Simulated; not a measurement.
# Sc3Cu3C (slab): what the fields show

```xyz
7
Lattice="3.2094 0.0000 0.0000 0.0000 4.5388 0.0000 0.0000 0.0000 21.4956" Properties=species:S:1:pos:R:3 pbc="T T T"
Sc    1.6047    0.0000    3.9999
Cu    0.0000    2.2694    3.9999
Sc    1.6047    2.2694    6.1454
Cu    0.0000    0.0000    6.3002
Sc    1.6047    0.0000    8.4957
Cu    0.0000    2.2694    8.2150
C     0.0000    2.2694   11.1057
```

Not relaxed (largest force 1.4 eV/Å); spin-polarised.

Method: DFT PBEsol, scalar-relativistic, plane waves, PAW.

In a PAW calculation such maps are meaningful between the atoms, not at the nuclei.

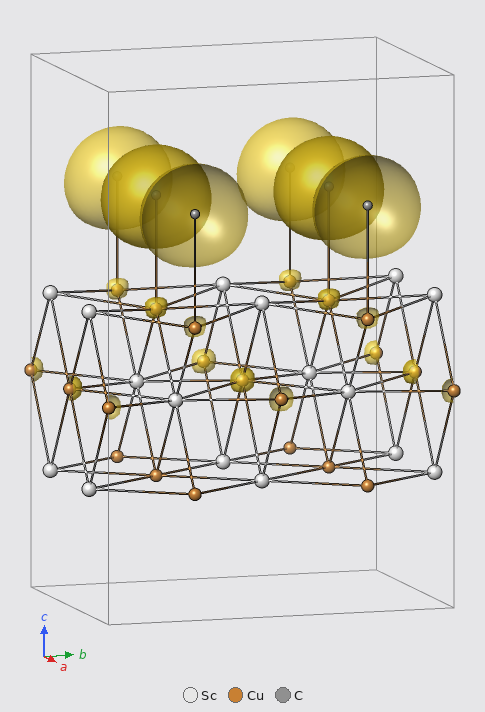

Figure 1. Isosurface of the spin density at +0.04 e/Å³ (yellow), seen slightly off an axis. Sticks mark near contacts.

Q: Where is the spin, and how is it ordered?

A: The spin density sits on C: +1.6 μB in one cell of 7 atoms, with smaller moments on Sc (up to +0.05 μB): a single local moment. The cell of the calculation (7 atoms) carries 2.4 μB of net spin moment.

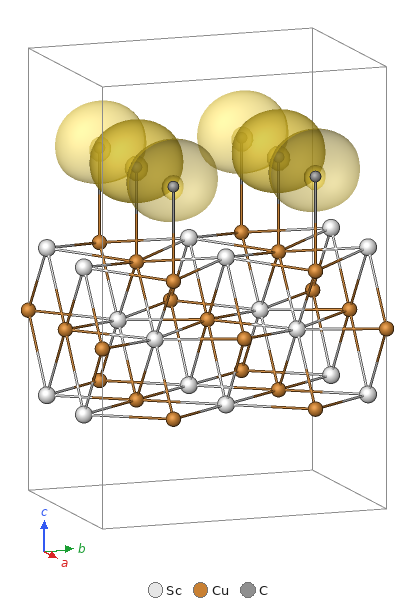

Figure 2. Isosurface of the electron localisation function at 0.65 (yellow), seen slightly off an axis. Only the valence region is drawn (cores and ρ < 0.01 e/Å³ removed). Sticks mark near contacts.

Q: Identify the bonds, lone pairs and shells in this picture.

A: The ELF exceeds this value in one region wrapped around C (its valence shell), counted in one cell of 7 atoms. Counts are for one cell; the picture repeats the cell along the surface. Along the contacts the grid gives the following. Sc–Cu (2.62 Å): the ELF is about 0.20 at the midpoint (no localised pair shows between them). Cu–C (2.89 Å): the ELF is about 0.25 at the midpoint and 0.10 at its lowest between the atoms: no localised pair shows between them.

Q: Does the calculation make it a metal, or give it a gap?

A: It is gapless in this calculation (a metal or semimetal).

Run time: the PBEsol single point behind this (7 atoms in its input) took 4.7 min of wall time on one thread of Intel Xeon at 2.5 GHz (Skylake/Cascade Lake), with a peak memory of 0.87 GiB. Command: `dft run input.yaml --threads 1 --pin off --max-ram 3072MiB --backend cpu --events-out ev --progress --plain --runs-dir out`. The host was shared, so the time is rough. The program was a development build.
